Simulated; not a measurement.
# Pb₃SO₆: crystal structure

Pb₃SO₆ in the triclinic space group P1̄, a = 5.927 Å, b = 7.539 Å, c = 8.328 Å, α = 104.0°, β = 91.7° and γ = 91.9°. The picture shows the structure after relaxing cell and atoms with PBE.

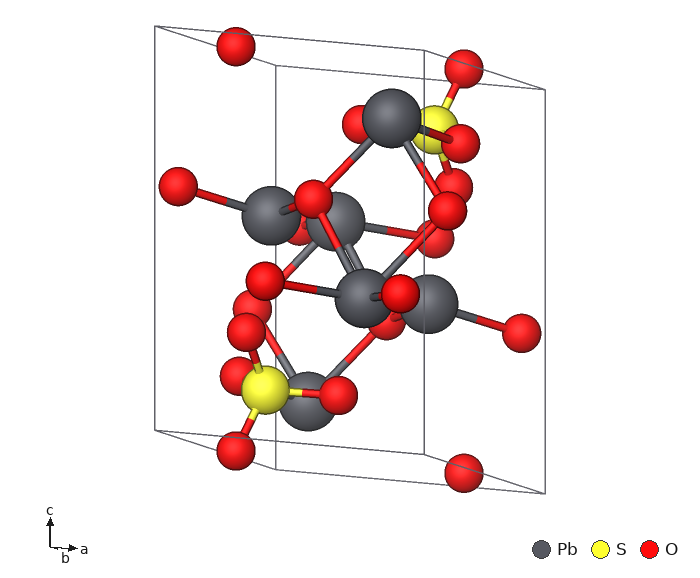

The frame is the conventional cell. Atoms beyond the cell are drawn where they complete the neighbours of those inside.

Of the 6 Pb atoms in the cell, 2 have two O neighbours, 2.23 Å away. 2 have four O neighbours, 2.39–2.47 Å away. The other 2 have three O neighbours, two at 2.30–2.34 Å and one at 2.51 Å. Around each S lie four O, at the corners of a tetrahedron, 1.48–1.52 Å away. No two SO₄ tetrahedra have an atom in common. The bonds drawn link the atoms into chains.

With 2 formula units in a cell of 360.6 Å³ the density is 6.90 g/cm³. The run says nothing on whether this crystal structure is the stable one.

Run time: 13 min on 4 threads of Arm Neoverse N1, shared host (cell relaxation, PBE, Pb3SO6, 20 atoms, k-mesh 5×4×4, cutoff 420 eV).
